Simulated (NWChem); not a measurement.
# Run report: C2H6N, property calculation (part 1 of 2)

- system: C2H6N, multiplicity 2
- method: PWB6K/aug-cc-pVDZ, UKS, dispersion D3(BJ), SMD solvent water (NWChem 7.3.0)

The geometry comes from this level: PBE0-D4/def2-TZVP.

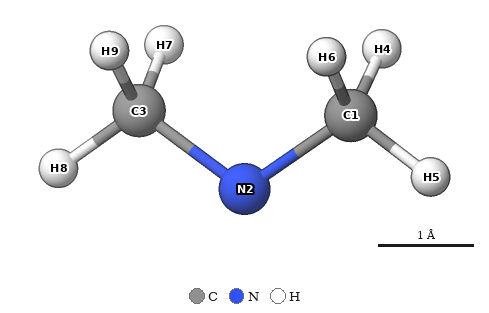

Fig. 1: The input geometry (ball-and-stick view, seen at a tilt; atoms are numbered from 1 in the order of the input).

Key numbers:

| quantity | value |
| --- | --- |
| outcome | converged |
| total energy | −134.590963 hartree |
| dispersion energy | −0.000736 hartree |
| solvation energy | −0.012602 hartree |
| ⟨S²⟩ | 0.755 |
| dipole moment | 2.51 D |
| hardware | 1 thread of Intel Xeon @ 2.60GHz (Ice Lake), 24 GiB of memory available, shared host |
| wall time | 1.8 min |
| peak memory | 0.13 GiB |

Input file:
```
start c2h6n
title "C2H6N"
memory stack 880 mb heap 220 mb global 1100 mb

geometry noautosym nocenter noautoz
   C     -0.237500     0.857100    -0.780700
   N      0.449100    -0.385400    -0.632700
   C      0.306100    -0.915300     0.684800
   H     -1.312700     0.746500    -0.567800
   H     -0.119300     1.246400    -1.792900
   H      0.138800     1.607400    -0.067200
   H     -0.753900    -1.087700     0.930800
   H      0.845300    -1.858500     0.783100
   H      0.684000    -0.210600     1.442500
end

basis spherical
   * library aug-cc-pVDZ
end

cosmo
   do_cosmo_smd true
   solvent water
end

dft
   xc pwb6k
   mult 2
   disp vdw 4
   grid coarse
   convergence energy 1e-06
   direct
   maxiter 200
   mulliken
   print low
end

property
   esp
   dipole
   moldenfile
   molden_norm janpa
end

task dft property
```

Launched with:
```bash
nwchem c2h6n.nw > c2h6n.out
```

The program's output:
```
Northwest Computational Chemistry Package (NWChem) 7.3.0
             --------------------------------------------------------

           Job information
           ---------------

    nwchem branch   = 7.3.0
    use scalapack   = T
    input           = c2h6n.nw
    prefix          = c2h6n.
    data base       = ./c2h6n.db
    status          = startup
    nproc           =        1

           Memory information
           ------------------

    heap     =     28835834 doubles =      220.0 Mbytes
    stack    =    115343359 doubles =      880.0 Mbytes
    global   =    144179200 doubles =     1100.0 Mbytes (distinct from heap & stack)
    total    =    288358393 doubles =     2200.0 Mbytes
    verify   = yes
    hardfail = no

           Directory information
           ---------------------

  0 permanent = .
  0 scratch   = .

                                NWChem Input Module
                                -------------------

                                       C2H6N
                                       -----

 Scaling coordinates for geometry "geometry" by  1.889725989
 (inverse scale =  0.529177249)

                             Geometry "geometry" -> ""
                             -------------------------

 Output coordinates in angstroms (scale by  1.889725989 to convert to a.u.)

  No.       Tag          Charge          X              Y              Z
 ---- ---------------- ---------- -------------- -------------- --------------
    1 C                    6.0000    -0.23750000     0.85710000    -0.78070000
    2 N                    7.0000     0.44910000    -0.38540000    -0.63270000
    3 C                    6.0000     0.30610000    -0.91530000     0.68480000
    4 H                    1.0000    -1.31270000     0.74650000    -0.56780000
    5 H                    1.0000    -0.11930000     1.24640000    -1.79290000
    6 H                    1.0000     0.13880000     1.60740000    -0.06720000
    7 H                    1.0000    -0.75390000    -1.08770000     0.93080000
    8 H                    1.0000     0.84530000    -1.85850000     0.78310000
    9 H                    1.0000     0.68400000    -0.21060000     1.44250000

      Atomic Mass
      -----------

      C                 12.000000
      N                 14.003070
      H                  1.007825

 Effective nuclear repulsion energy (a.u.)      77.2051421927

            Nuclear Dipole moment (a.u.)
            ----------------------------
        X                 Y               Z
 ---------------- ---------------- ----------------
     5.7400426903    -4.9199016113    -8.0800903820

            XYZ format geometry
            -------------------
     9
 geometry
 C                    -0.23750000     0.85710000    -0.78070000
 N                     0.44910000    -0.38540000    -0.63270000
 C                     0.30610000    -0.91530000     0.68480000
 H                    -1.31270000     0.74650000    -0.56780000
 H                    -0.11930000     1.24640000    -1.79290000
 H                     0.13880000     1.60740000    -0.06720000
 H                    -0.75390000    -1.08770000     0.93080000
 H                     0.84530000    -1.85850000     0.78310000
 H                     0.68400000    -0.21060000     1.44250000

 ==============================================================================
                                internuclear distances
 ------------------------------------------------------------------------------
       center one      |      center two      | atomic units |  angstroms
 ------------------------------------------------------------------------------
    2 N                |   1 C                |     2.69717  |     1.42728
    3 C                |   2 N                |     2.69712  |     1.42725
    4 H                |   1 C                |     2.08180  |     1.10164
    5 H                |   1 C                |     2.06151  |     1.09091
    6 H                |   1 C                |     2.08182  |     1.10165
    7 H                |   3 C                |     2.08199  |     1.10174
    8 H                |   3 C                |     2.06147  |     1.09088
    9 H                |   3 C                |     2.08172  |     1.10160
 ------------------------------------------------------------------------------
                         number of included internuclear distances:          8
 ==============================================================================

 ==============================================================================
                                 internuclear angles
 ------------------------------------------------------------------------------
        center 1       |       center 2       |       center 3       |  degrees
 ------------------------------------------------------------------------------
    2 N                |   1 C                |   4 H                |   111.23
    2 N                |   1 C                |   5 H                |   110.78
    2 N                |   1 C                |   6 H                |   111.19
    4 H                |   1 C                |   5 H                |   108.72
    4 H                |   1 C                |   6 H                |   106.06
    5 H                |   1 C                |   6 H                |   108.72
    1 C                |   2 N                |   3 C                |   111.76
    2 N                |   3 C                |   7 H                |   111.14
    2 N                |   3 C                |   8 H                |   110.77
    2 N                |   3 C                |   9 H                |   111.29
    7 H                |   3 C                |   8 H                |   108.67
    7 H                |   3 C                |   9 H                |   106.06
    8 H                |   3 C                |   9 H                |   108.76
 ------------------------------------------------------------------------------
                            number of included internuclear angles:         13
 ==============================================================================

 Summary of "ao basis" -> "" (spherical)
 ------------------------------------------------------------------------------
       Tag                 Description            Shells   Functions and Types
 ---------------- ------------------------------  ------  ---------------------
 *                        aug-cc-pVDZ                 on all atoms

                              NWChem Property Module
                              ----------------------

                                       C2H6N

  itol2e modified to match energy
  convergence criterion.

                                 NWChem DFT Module
                                 -----------------

                                       C2H6N

                      Basis "ao basis" -> "ao basis" (spherical)
                      -----
  [basis functions not shown]

 Summary of "ao basis" -> "ao basis" (spherical)
 ------------------------------------------------------------------------------
       Tag                 Description            Shells   Functions and Types
 ---------------- ------------------------------  ------  ---------------------
 C                        aug-cc-pVDZ                9       23   4s3p2d
 N                        aug-cc-pVDZ                9       23   4s3p2d
 H                        aug-cc-pVDZ                5        9   3s2p

 in cosmo_initialize ...
 calling solv_data for solv:h2o

 solvent parameters
 solvname_short: h2o
 solvname_long:  water
 dielec:       78.4000
 dielecinf:     1.7769
 aqueous SMD model solvent descriptors
 dielec:       78.4000
 sola:          0.8200

          ---------------
          -cosmo- solvent
          ---------------
 Cosmo: York-Karplus, doi: 10.1021/jp992097l
 dielectric constant -eps-     =  78.40
 screen = (eps-1)/(eps    )    =   0.98724
 surface charge correction     = lagrangian

   van der Waals surface
 --------------------------

 ---------- ATOMIC COORDINATES (A.U.) ------------ VDWR(ANG.) --
     1   -0.44880992    1.61968414   -1.47530908     1.850
     2    0.84867594   -0.72830040   -1.19562963     1.890
     3    0.57844513   -1.72966620    1.29408436     1.850
     4   -2.48064331    1.41068045   -1.07298642     1.200
     5   -0.22544431    2.35535447   -3.38808972     1.200
     6    0.26229397    3.03754555   -0.12698959     1.200
     7   -1.42466442   -2.05545496    1.75895695     1.200
     8    1.59738538   -3.51205575    1.47984442     1.200
     9    1.29257258   -0.39797629    2.72592974     1.200
 number of segments per atom =        128
 number of   points per atom =        128
 atom (   nspa,  nppa )
 ----------------------
    1 (     56,     0 )       0
    2 (     65,     0 )       0
    3 (     54,     0 )       0
    4 (     52,     0 )       0
    5 (     54,     0 )       0
    6 (     57,     0 )       0
    7 (     52,     0 )       0
    8 (     55,     0 )       0
    9 (     55,     0 )       0
 number of -cosmo- surface points =      500
 molecular surface =     85.330 angstrom**2
 molecular volume  =     63.982 angstrom**3
 -lineq- algorithm             =   0
 -bem- low  level              =   3
 -bem- from -octahedral-
 gaussian surface charge width =   4.50000
 degree of switching           =   1.00000
 switching function tolerance  =   0.00010
 atomic radii =
 --------------
    1  6.000  1.850
    2  7.000  1.890
    3  6.000  1.850
    4  1.000  1.200
    5  1.000  1.200
    6  1.000  1.200
    7  1.000  1.200
    8  1.000  1.200
    9  1.000  1.200
 ...... end of -cosmo- initialization ......

 nat:                     9
 ixmem:                  4523
 calling mnsol_interface()
 G(SMD-CDS) energy (kcal/mol)  =    -3.504
 SMD-CDS SASA (angstrom**2)    =   110.390
```
